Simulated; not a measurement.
## AlN (F-43m):V_N-V_Al, thermodynamic levels from a 54-atom cell

Charge states of V_N-V_Al in AlN (F-43m), set against the band edges. Model: a cell of 54 host atoms with 1 N and 1 Al taken out.

Program: an electronic-structure code. Level of theory: place-levels on r2SCAN runs: charge-transition levels and formation energies with image-charge correction and potential alignment at the atomic sites; PAW set soft_1. Results are calculated unless marked as measured.

### Step 1. Starting point

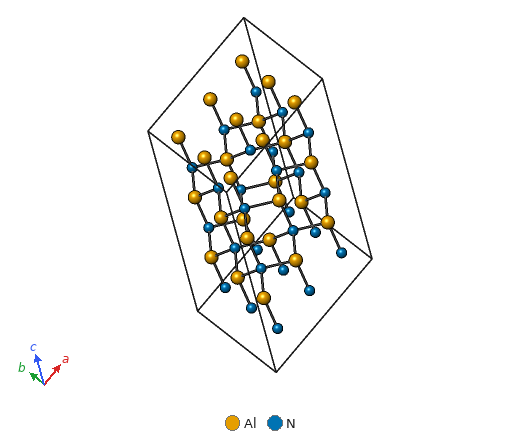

The starting structure, seen from a free direction (aluminium orange, nitrogen blue).

The cell holds 52 atoms: 26 Al and 26 N. Its edges and angles: a = 9.269 Å, b = 9.269 Å, c = 9.269 Å, α = 60.0°, β = 60.0°, γ = 60.0°. It derives from AlN (space group F-43m). Nearest the centre at fractional (0.375, 0.375, 0.542): Al27 at 2.38 Å, Al31 at 2.38 Å, Al43 at 2.38 Å, N12 at 2.38 Å, N24 at 2.38 Å, N28 at 2.38 Å, N16 at 3.23 Å, N10 at 3.23 Å.

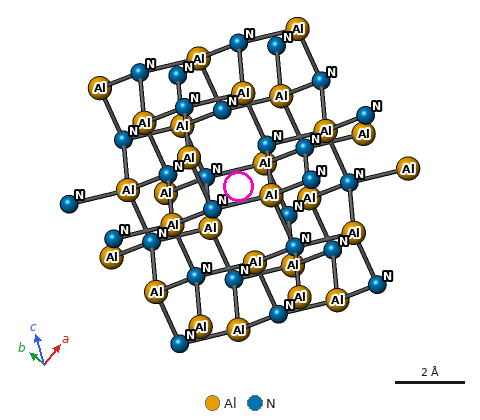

The atoms within 5 Å of the centre. A ring marks the centre wherever it is empty.

Structure file:

```xyz
52
Lattice="0.0000 6.5542 6.5542 6.5542 0.0000 6.5542 6.5542 6.5542 0.0000" Properties=species:S:1:pos:R:3 pbc="T T T"
Al    0.0000    0.0000    0.0000
N     1.0924    1.0924    1.0924
Al    2.1847    2.1847    0.0000
N     3.2771    3.2771    1.0924
Al    4.3695    4.3695    0.0000
N     5.4618    5.4618    1.0924
Al    2.1847    0.0000    2.1847
N     3.2771    1.0924    3.2771
Al    4.3695    2.1847    2.1847
N     5.4618    3.2771    3.2771
Al    6.5542    4.3695    2.1847
N     7.6466    5.4618    3.2771
Al    4.3695    0.0000    4.3695
N     5.4618    1.0924    5.4618
Al    6.5542    2.1847    4.3695
N     7.6466    3.2771    5.4618
Al    8.7389    4.3695    4.3695
N     9.8313    5.4618    5.4618
Al    0.0000    2.1847    2.1847
N     1.0924    3.2771    3.2771
Al    2.1847    4.3695    2.1847
N     3.2771    5.4618    3.2771
Al    4.3695    6.5542    2.1847
N     5.4618    7.6466    3.2771
Al    2.1847    2.1847    4.3695
N     3.2771    3.2771    5.4618
Al    4.3695    4.3695    4.3695
N     7.6466    7.6466    5.4618
Al    4.3695    2.1847    6.5542
N     5.4618    3.2771    7.6466
Al    6.5542    4.3695    6.5542
N     7.6466    5.4618    7.6466
Al    8.7389    6.5542    6.5542
N     9.8313    7.6466    7.6466
Al    0.0000    4.3695    4.3695
N     1.0924    5.4618    5.4618
Al    2.1847    6.5542    4.3695
N     3.2771    7.6466    5.4618
Al    4.3695    8.7389    4.3695
N     5.4618    9.8313    5.4618
Al    2.1847    4.3695    6.5542
N     3.2771    5.4618    7.6466
Al    4.3695    6.5542    6.5542
N     5.4618    7.6466    7.6466
Al    6.5542    8.7389    6.5542
N     7.6466    9.8313    7.6466
Al    4.3695    4.3695    8.7389
N     5.4618    5.4618    9.8313
Al    6.5542    6.5542    8.7389
N     7.6466    7.6466    9.8313
Al    8.7389    8.7389    8.7389
N     9.8313    9.8313    9.8313
```

Known beforehand: the electronic dielectric constant, 4.64, and the static one, 8.51, computed on the host (DFPT, PBEsol, on the r2SCAN cell), and a cell off the functional's own equilibrium shifts the ionic part.

The cell's shortest repeat is 9.3 Å.

### Step 2. Charge states

A transition level is the Fermi level at which two charge states cost the same, so each charge needs its own total energy, at its own relaxed structure.

Each atom starts 0.05 Å or so off its site in a random direction: a symmetric start keeps its symmetry, and would miss off-centre moves and Jahn–Teller distortions. Forces are taken at one point at (¼, ¼, ¼). The cell holds 2 electrons more than the neutral one, with a uniform background that keeps it neutral on the whole.

The sampling was tested on the host first: at the k-points planned (1x1x1 shifted 0.25 0.25 0.25) its energy lies 0.045 eV an atom from the dense-mesh value, so the final energies take a denser sampling.

One state's input; the others differ in charge, spin, start and seed, and in occupations where the table says so.

The input, qm2.relax/input.yaml:

```yaml
crystal:
  lattice:
    - [0.0, 6.55418986, 6.55418986]
    - [6.55418986, 0.0, 6.55418986]
    - [6.55418986, 6.55418986, 0.0]
  atoms:
    - { symbol: Al, position: [0.0, 0.0, 0.0] }
    - { symbol: "N", position: [0.08333333, 0.08333333, 0.08333333] }
    - { symbol: Al, position: [0.0, 0.0, 0.33333333] }
    - { symbol: "N", position: [0.08333333, 0.08333333, 0.41666667] }
    - { symbol: Al, position: [0.0, 0.0, 0.66666667] }
    - { symbol: "N", position: [0.08333333, 0.08333333, 0.75] }
    - { symbol: Al, position: [0.0, 0.33333333, 0.0] }
    - { symbol: "N", position: [0.08333333, 0.41666667, 0.08333333] }
    - { symbol: Al, position: [0.0, 0.33333333, 0.33333333] }
    - { symbol: "N", position: [0.08333333, 0.41666667, 0.41666667] }
    - { symbol: Al, position: [0.0, 0.33333333, 0.66666667] }
    - { symbol: "N", position: [0.08333333, 0.41666667, 0.75] }
    - { symbol: Al, position: [0.0, 0.66666667, 0.0] }
    - { symbol: "N", position: [0.08333333, 0.75, 0.08333333] }
    - { symbol: Al, position: [0.0, 0.66666667, 0.33333333] }
    - { symbol: "N", position: [0.08333333, 0.75, 0.41666667] }
    - { symbol: Al, position: [0.0, 0.66666667, 0.66666667] }
    - { symbol: "N", position: [0.08333333, 0.75, 0.75] }
    - { symbol: Al, position: [0.33333333, 0.0, 0.0] }
    - { symbol: "N", position: [0.41666667, 0.08333333, 0.08333333] }
    - { symbol: Al, position: [0.33333333, 0.0, 0.33333333] }
    - { symbol: "N", position: [0.41666667, 0.08333333, 0.41666667] }
    - { symbol: Al, position: [0.33333333, 0.0, 0.66666667] }
    - { symbol: "N", position: [0.41666667, 0.08333333, 0.75] }
    - { symbol: Al, position: [0.33333333, 0.33333333, 0.0] }
    - { symbol: "N", position: [0.41666667, 0.41666667, 0.08333333] }
    - { symbol: Al, position: [0.33333333, 0.33333333, 0.33333333] }
    - { symbol: "N", position: [0.41666667, 0.41666667, 0.75] }
    - { symbol: Al, position: [0.33333333, 0.66666667, 0.0] }
    - { symbol: "N", position: [0.41666667, 0.75, 0.08333333] }
    - { symbol: Al, position: [0.33333333, 0.66666667, 0.33333333] }
    - { symbol: "N", position: [0.41666667, 0.75, 0.41666667] }
    - { symbol: Al, position: [0.33333333, 0.66666667, 0.66666667] }
    - { symbol: "N", position: [0.41666667, 0.75, 0.75] }
    - { symbol: Al, position: [0.66666667, 0.0, 0.0] }
    - { symbol: "N", position: [0.75, 0.08333333, 0.08333333] }
    - { symbol: Al, position: [0.66666667, 0.0, 0.33333333] }
    - { symbol: "N", position: [0.75, 0.08333333, 0.41666667] }
    - { symbol: Al, position: [0.66666667, 0.0, 0.66666667] }
    - { symbol: "N", position: [0.75, 0.08333333, 0.75] }
    - { symbol: Al, position: [0.66666667, 0.33333333, 0.0] }
    - { symbol: "N", position: [0.75, 0.41666667, 0.08333333] }
    - { symbol: Al, position: [0.66666667, 0.33333333, 0.33333333] }
    - { symbol: "N", position: [0.75, 0.41666667, 0.41666667] }
    - { symbol: Al, position: [0.66666667, 0.33333333, 0.66666667] }
    - { symbol: "N", position: [0.75, 0.41666667, 0.75] }
    - { symbol: Al, position: [0.66666667, 0.66666667, 0.0] }
    - { symbol: "N", position: [0.75, 0.75, 0.08333333] }
    - { symbol: Al, position: [0.66666667, 0.66666667, 0.33333333] }
    - { symbol: "N", position: [0.75, 0.75, 0.41666667] }
    - { symbol: Al, position: [0.66666667, 0.66666667, 0.66666667] }
    - { symbol: "N", position: [0.75, 0.75, 0.75] }
  host:
    repeats: [3, 3, 3]
    atoms:
      - { symbol: Al, position: [0.0, 0.0, 0.0] }
      - { symbol: "N", position: [0.25, 0.25, 0.25] }
total_charge: -2
basis:
  ecutwfc: 500
  xc_grid: 2
hamiltonian:
  xc: r2scan
  pseudopotentials: { kind: paw, paw: { folder: soft_1 } }
kpoints:
  mp_grid: { grid: [1, 1, 1], shift: [0.25, 0.25, 0.25] }
scf:
  occupations: { method: fixed }
  max_iter: 80
output:
  forces: true
  charged_corrections:
    epsilon: 4.64
    static_epsilon: 8.51
    defect_position: [0.375, 0.375, 0.541667]
relax:
  f_tol: 0.02
  max_steps: 80
  random_displacement: { amplitude: 0.05, seed: 3561 }
checkpoint:
  write: "../qm2.relax.run"
  compress: false
  write_wavefunctions: true
  write_every: 100000
```

On the command line:

```console
$ dft run input.yaml --threads 4 --pin off --max-ram 7536MiB --backend cpu --events-out ev --progress --plain --runs-dir out
```

The relaxed structure is kept and the sampling changed to a 2×2×2 shifted mesh.

The run of this state that the levels use, under r2SCAN:

The input, qm2.point/input.yaml:

```yaml
crystal:
  checkpoint: "../qm2.relax.run"
  host: checkpoint
total_charge: -2
basis:
  ecutwfc: 500
  xc_grid: 2
hamiltonian:
  xc: r2scan
  pseudopotentials: { kind: paw, paw: { folder: soft_1 } }
kpoints:
  mp_grid: { grid: [2, 2, 2], shift: [0.5, 0.5, 0.5] }
scf:
  occupations: { method: fermi_dirac, width: 0.01 }
  max_iter: 80
output:
  forces: true
  eigenvalues: true
  charged_corrections:
    epsilon: 4.64
    static_epsilon: 8.51
    defect_position: [0.375, 0.375, 0.541667]
  eigenstates: { localisation: true }
  populations: true
checkpoint:
  read: "../qm2.relax.run"
  write: "../qm2.point.run"
  compress: false
  write_wavefunctions: false
  write_every: 100000
```

Relaxations under r2SCAN at one point at (¼, ¼, ¼); times on 4 threads of Arm Neoverse N1, shared host:

```tsv
charge	moment (μB)	occupations	outcome	steps	largest displacement against the far atoms (Å)	time
−2	0	fixed	converged	7	0.18	86 s
−2	2	fixed	converged	11	0.21	6.6 min
−1	1	fixed	converged	5	0.22	3.2 min
0	0	fixed	converged	14	0.33	3.6 min
0	2	fixed	converged	6	0.24	3.4 min
+1	1	fixed	converged	5	0.24	3 min
+2	0	fixed	converged	7	0.35	2.2 min
+2	2	fixed	converged	8	0.35	5.2 min
```

Single points under r2SCAN at a 2×2×2 shifted mesh; times on 4 threads of Arm Neoverse N1, shared host:

```tsv
charge	moment (μB)	occupations	outcome	time
−2	0	fermi-dirac	converged	69 s
−2	2	fermi-dirac	converged	3.2 min
−1	1	fermi-dirac	converged	3.1 min
0	0	fermi-dirac	converged	73 s
0	2	fermi-dirac	converged	3.2 min
+1	1	fermi-dirac	converged	3.2 min
+2	0	fermi-dirac	converged	78 s
+2	2	fermi-dirac	converged	3.3 min
```

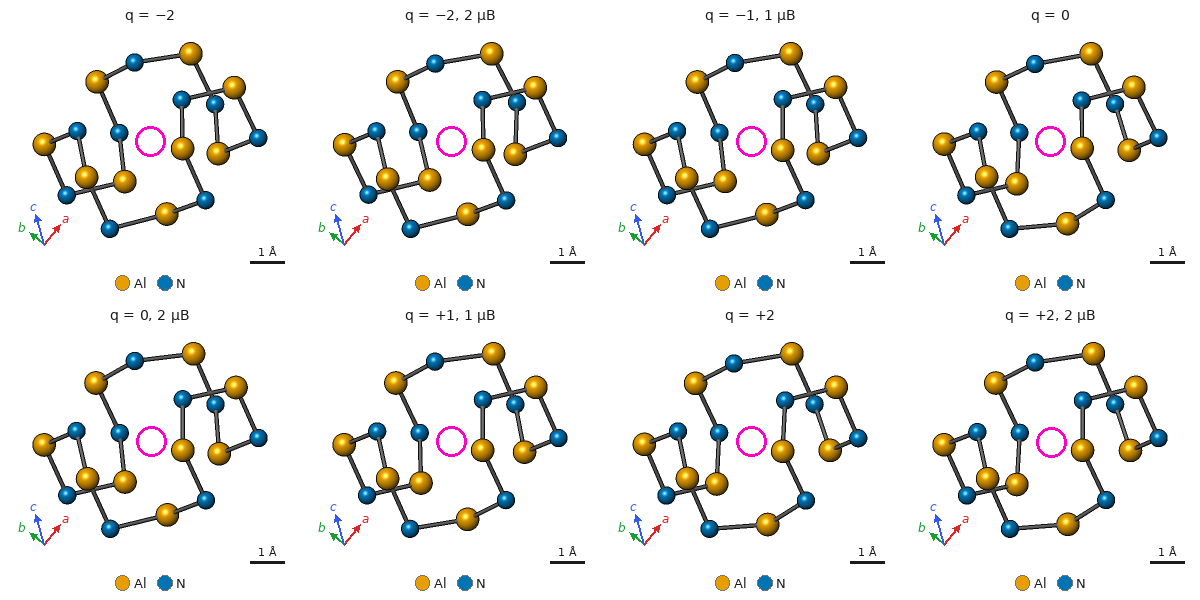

The structures near the centre after relaxation with r2SCAN, by charge. A ring marks the centre wherever it is empty.

Distances (Å) from the ideal centre to the nearest atoms after relaxation with r2SCAN:

```tsv
charge	moment (μB)	1.	2.	3.	4.	5.	6.
−2	0	Al 2.33	Al 2.35	Al 2.35	N 2.52	N 2.52	N 2.55
−2	2	Al 2.29	Al 2.29	Al 2.34	N 2.51	N 2.54	N 2.58
−1	1	Al 2.34	Al 2.34	Al 2.34	N 2.53	N 2.55	N 2.58
0	0	N 2.51	N 2.52	N 2.54	Al 2.67	Al 2.68	Al 2.68
0	2	Al 2.35	Al 2.35	Al 2.36	N 2.56	N 2.57	N 2.61
+1	1	Al 2.52	Al 2.52	Al 2.52	N 2.56	N 2.57	N 2.60
+2	0	N 2.52	N 2.57	N 2.66	Al 2.68	Al 2.70	Al 2.70
+2	2	N 2.55	N 2.55	N 2.59	Al 2.70	Al 2.70	Al 2.71
```

(Part 1 of 3 ends here.)

[Logs are printed without paths, hosts, clocks, repeated set-up lines and the standing remarks that a program may print on its own settings, such as how far it seeks lower states.]

[Hosts, paths, dates, database ids (printed as entryN), source tags and the programs' standing remarks are cut or masked in the printed files.]

[Where a table of states has a column of steps, it counts the stored structures, which are thinned; the runs took as many ionic steps or more.]

[A defect's name tells the site on which it was built; relaxed atoms can leave that site.]

[For some hosts the program warned that the k-mesh of the response run may be too coarse for force constants and the static dielectric constant; such warnings are not shown here.]
